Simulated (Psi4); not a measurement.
**C3H3NO (isoxazole): B3LYP/def2-SVP**

Aim: the vertical singlet–triplet gap of C3H3NO (isoxazole) at B3LYP/def2-SVP, from 2 runs. 

The calculation is run with Psi4 1.11.

**Experimental background.**

From NIST CCCBDB, for the gas: dipole moment 2.9 D.

The runs below are set against these values where they give the same quantity.

### Step 1. Starting point

C3H3NO has 8 atoms, charge 0, and is taken as a singlet. SMILES: `c1cnoc1`. Geometry: relaxed at PBE0-D4/def2-TZVP.

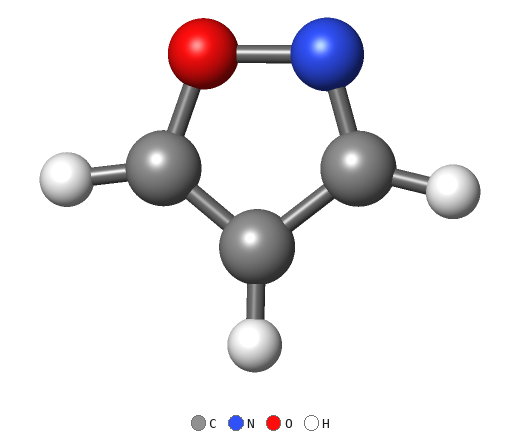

The structure, seen from a chosen angle (carbon grey, nitrogen blue, oxygen red, hydrogen white).

### Step 2. Energy and gradient at B3LYP/def2-SVP

Input file job.py:

```python
import psi4

psi4.set_memory('2200 MB')
psi4.set_num_threads(1)
psi4.set_output_file('output.dat', False)

mol = psi4.geometry("""
0 1
C
C 1 1.415599
N 2 1.302313 1 112.0318
O 3 1.372508 2 105.67061 1 -0.0
C 4 1.332664 3 109.19404 2 -0.00106
H 1 1.076359 5 128.37659 4 179.9989
H 2 1.080288 3 118.99134 4 179.99823
H 5 1.078657 4 116.10387 3 179.99825
symmetry c1
""")

options = {'basis': 'def2-SVP', 'puream': True, 'e_convergence': 1e-09, 'd_convergence': 1e-08, 'scf_type': 'pk', 'dft_radial_points': 99, 'dft_spherical_points': 590}
psi4.set_options(options)

result = psi4.gradient('b3lyp')
print('gradient / Eh bohr^-1')
print(result.np.round(6))
```

The run is started by

```
$ python job.py
```

output.dat:

```text
[...]
  Running in c1 symmetry.
[...]
  Nuclear repulsion =  163.234955995261259
[...]
  Multiplicity = 1
[...]
  Nalpha       = 18
  Nbeta        = 18
[...]
    Number of basis functions: 85
[...]
   @RKS iter   1:  -245.64067517447569    1.46164e-02   7.17329e-03 DIIS/ADIIS
[...]
   @RKS iter  12:  -245.85051559484185   -1.98952e-12   2.81946e-09 DIIS
[...]
    Orbital Energies [Eh]
    ---------------------
    Doubly Occupied:
       1A    -19.228121     2A    -14.373114     3A    -10.259952
       4A    -10.226879     5A    -10.203634     6A     -1.154272
       7A     -0.868715     8A     -0.799615     9A     -0.635917
      10A     -0.595630    11A     -0.552914    12A     -0.484354
      13A     -0.462545    14A     -0.428492    15A     -0.400238
      16A     -0.312637    17A     -0.308432    18A     -0.278168
[...]
  @RKS Final Energy:  -245.85051559484185
   => Energetics <=
    Nuclear Repulsion Energy =            163.2349559952612594
    One-Electron Energy =                -655.9317623731803906
    Two-Electron Energy =                 273.4136593295237390
    DFT Exchange-Correlation Energy =     -26.5673685464464668
    Empirical Dispersion Energy =           0.0000000000000000
    VV10 Nonlocal Energy =                  0.0000000000000000
    Total Energy =                       -245.8505155948418519
[...]
 Multipole Moments:
 ------------------------------------------------------------------------------------
     Multipole            Electronic (a.u.)      Nuclear  (a.u.)        Total (a.u.)
 ------------------------------------------------------------------------------------
 L = 1.  Multiply by 2.5417464519 to convert [e a0] to [Debye]
 Dipole X            :          0.0000012           -0.0000054           -0.0000042
 Dipole Y            :         -1.8074879            2.4897124            0.6822245
 Dipole Z            :          1.0989859           -1.9946542           -0.8956683
 Magnitude           :                                                    1.1259006
[...]
  -Total Gradient:
     Atom            X                  Y                   Z
    ------   -----------------  -----------------  -----------------
       1        0.000002433513    -0.006915777544     0.001906111608
       2        0.000001307394    -0.004421084480    -0.001912694568
       3       -0.000000327893     0.007071993577    -0.009349715064
       4        0.000002479313     0.006112864874    -0.001966387364
       5       -0.000006154928     0.006456092175     0.004854977725
       6        0.000000391472    -0.005919204563     0.004526998074
       7       -0.000001478500    -0.006030356209    -0.004385308666
       8        0.000001352294     0.003645677471     0.006330031869
[...]
```

Standard output:

```text
gradient / Eh bohr^-1
[[ 2.000e-06 -6.916e-03  1.906e-03]
 [ 1.000e-06 -4.421e-03 -1.913e-03]
 [-0.000e+00  7.072e-03 -9.350e-03]
 [ 2.000e-06  6.113e-03 -1.966e-03]
 [-6.000e-06  6.456e-03  4.855e-03]
 [ 0.000e+00 -5.919e-03  4.527e-03]
 [-1.000e-06 -6.030e-03 -4.385e-03]
 [ 1.000e-06  3.646e-03  6.330e-03]]
```

Wall time 26 s (1 thread of Intel Xeon Platinum 8259CL at 2.50GHz (Skylake/Cascade Lake), shared host); peak memory 1.3 GiB.

### Step 3. The triplet: a single-point energy at UB3LYP/def2-SVP

Input file job.json:

```json
{
  "schema_name": "qcschema_input",
  "schema_version": 1,
  "molecule": {
    "schema_name": "qcschema_molecule",
    "schema_version": 2,
    "symbols": ["C", "C", "N", "O", "C", "H", "H", "H"],
    "geometry": [-0.84765555, 0.61212009, 1.04035092, 1.75818229, 0.00801244, 1.06848895, 2.49398495, -1.00476738, -1.05034757, 0.38134673, -1.10057649, -2.55190506, -1.57508672, -0.13929171, -1.29075853, -1.97797633, 1.45869849, 2.50422727, 3.12273463, 0.27750628, 2.56277098, -3.35552999, -0.11172061, -2.28282695],
    "molecular_charge": 0,
    "molecular_multiplicity": 3,
    "fix_symmetry": "c1"
  },
  "driver": "energy",
  "model": {
    "method": "b3lyp",
    "basis": "def2-SVP"
  },
  "keywords": {
    "reference": "uks",
    "puream": true,
    "e_convergence": 1e-09,
    "d_convergence": 1e-08,
    "scf_type": "pk",
    "dft_radial_points": 99,
    "dft_spherical_points": 590,
    "maxiter": 100
  }
}
```

The run is started by

```
$ psi4 --qcschema job.json -n 1 --memory 2200MB
```

stdout:

```text
[...]
  Running in c1 symmetry.
[...]
  Nuclear repulsion =  163.234937957522419
[...]
  Multiplicity = 3
[...]
  Nalpha       = 19
  Nbeta        = 17
[...]
    Number of basis functions: 85
[...]
   @UKS iter   1:  -245.49716851582471    1.58122e-01   6.66897e-03 ADIIS/DIIS
[...]
   @UKS iter  18:  -245.68434486069967   -3.83693e-12   6.53148e-09 DIIS
[...]
   @S^2 Observed:                2.010219936E+00
[...]
    Orbital Energies [Eh]
    ---------------------
    Alpha Occupied:
       1A    -19.186998     2A    -14.383790     3A    -10.252188
       4A    -10.230798     5A    -10.220541     6A     -1.151406
       7A     -0.878783     8A     -0.819645     9A     -0.639126
      10A     -0.603261    11A     -0.555851    12A     -0.503029
      13A     -0.469768    14A     -0.433283    15A     -0.387990
      16A     -0.337250    17A     -0.324993    18A     -0.322320
      19A     -0.110320
    Alpha Virtual:
      20A      0.017452    21A      0.070637    22A      0.091043
      23A      0.109026    24A      0.140088    25A      0.176701
[...]
  @UKS Final Energy:  -245.68434486069967
   => Energetics <=
    Nuclear Repulsion Energy =            163.2349379575224191
    One-Electron Energy =                -655.8203107450747211
    Two-Electron Energy =                 273.5204975107653240
    DFT Exchange-Correlation Energy =     -26.6194695839127071
    Empirical Dispersion Energy =           0.0000000000000000
    VV10 Nonlocal Energy =                  0.0000000000000000
    Total Energy =                       -245.6843448606996674
[...]
 Multipole Moments:
 ------------------------------------------------------------------------------------
     Multipole            Electronic (a.u.)      Nuclear  (a.u.)        Total (a.u.)
 ------------------------------------------------------------------------------------
 L = 1.  Multiply by 2.5417464519 to convert [e a0] to [Debye]
 Dipole X            :          0.9312525           -1.7646053           -0.8333528
 Dipole Y            :         -0.8288460            1.3282206            0.4993746
 Dipole Z            :         -1.5378342            2.3020241            0.7641899
 Magnitude           :                                                    1.2360574
[...]
```

The result, in JSON:

```text
{
 "driver": "energy",
 "model": {
  "method": "b3lyp",
  "basis": "def2-SVP"
 },
 "success": true,
 "return_result": -245.68434486069967,
 "properties": {
  "calcinfo_nbasis": 85,
  "calcinfo_nmo": 85,
  "calcinfo_nalpha": 19,
  "calcinfo_nbeta": 17,
  "calcinfo_natom": 8,
  "nuclear_repulsion_energy": 163.23493795752242,
  "return_energy": -245.68434486069967,
  "scf_one_electron_energy": -655.8203107450747,
  "scf_two_electron_energy": 273.5204975107653,
  "scf_xc_energy": -26.619469583912707,
  "scf_dipole_moment": [-0.8333527584162791, 0.49937455160320443, 0.7641898557158968],
  "scf_total_energy": -245.68434486069967,
  "scf_iterations": 18
 }
}
```

It took 47 s on 1 thread of Intel Xeon Platinum 8259CL at 2.50GHz (Skylake/Cascade Lake), shared host; peak memory 1.3 GiB.

### Step 4. Summary of results

Level: B3LYP/def2-SVP.

```
                                        quantity          value
                           singlet: total energy  -245.85052 Eh
                          singlet: dipole moment         2.86 D
                            singlet: HOMO energy       -7.57 eV
                            singlet: LUMO energy       -0.55 eV
                          singlet: HOMO–LUMO gap        7.02 eV
               singlet: largest force on an atom     0.603 eV/Å
                           triplet: total energy  -245.68434 Eh
                          triplet: dipole moment         3.14 D
     triplet: HOMO energy (highest over α and β)       -3.00 eV
                                   triplet: ⟨S²⟩          2.010
vertical energy of the triplet above the singlet       4.522 eV
```

At this shape the triplet lies 4.52 eV (104 kcal/mol) above the singlet. The largest force (singlet) is 0.60 eV/Å: the shape isn't a stationary point for this species at this level. At B3LYP/def2-SVP: Experiment gives 2.90 D for the dipole moment (NIST CCCBDB), so the computed value is 0.04 D (1.3 %) too low.
